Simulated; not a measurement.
# Infrared spectrum of TlBiS₂ from first principles

TlBiS₂, trigonal, space group R3̄m (No. 166), with a = 4.104 Å and c = 21.872 Å. Zone-centre modes computed with PBEsol by density-functional perturbation theory on 2 × 2 × 2 wavevectors. Each line is drawn with a width of 8 cm⁻¹, chosen for the plot; the lines are those of transverse modes, and the longitudinal ones of polar modes lie higher.

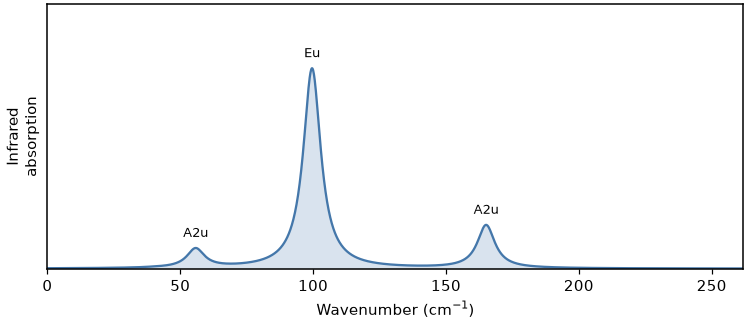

Of the 12 modes at the zone centre three are acoustic. The other 9 lie at six frequencies. The strongest infrared line is the Eu one at 99.6 cm⁻¹.

| frequency (cm⁻¹) | modes | symmetry | infrared (strongest = 100) |
| --- | --- | --- | --- |
| 40.4 | 2 | Eu | 0.1 |
| 55.8 | 1 | A2u | 9.5 |
| 99.6 | 2 | Eu | 100 |
| 165.1 | 1 | A2u | 21 |
| 191.6 | 2 | Eg | 0 |
| 216.0 | 1 | A1g | 0 |

Run time: 14 min on 4 threads of Intel Xeon 6975P-C (Granite Rapids), shared host (DFPT phonons, PBEsol, TlBiS2, 4 atoms, k-mesh 10×10×10, cutoff 420 eV, q-mesh 2×2×2).
